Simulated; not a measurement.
# W on the B site in BP: how the atoms around it move

W on the B site in BP, a crystal with space group F4̄3m: charge state +1, in a supercell of 54 atoms whose total spin moment was set to 2 μB. The atoms were relaxed with r²SCAN.

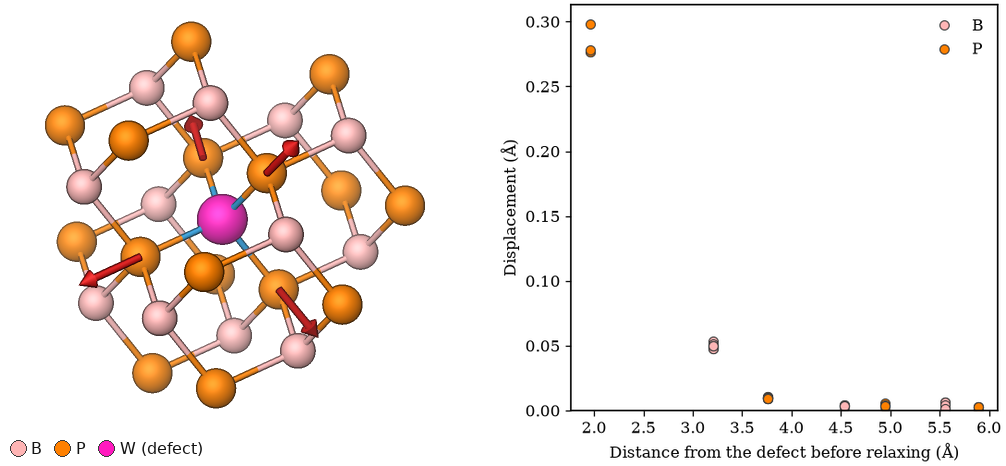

Left: the surroundings of the defect before relaxing, with arrows 5 times as long as the displacements. Right: how far each other atom moves.

The nearest neighbours of the W atom are four P. Their distance from it grows from 1.96 to 2.25 Å on average. The largest displacement of another atom is 0.30 Å; beyond 4.8 Å, half the shortest distance between a defect and its periodic image, no atom moves by more than 0.01 Å.

Measured cost: 5.7 min on 4 threads of Arm Neoverse V1, shared host (relaxation of atoms, r2SCAN, spin-polarised, B26P27W, 54 atoms, charge +1, k-mesh 2×2×2, cutoff 500 eV).
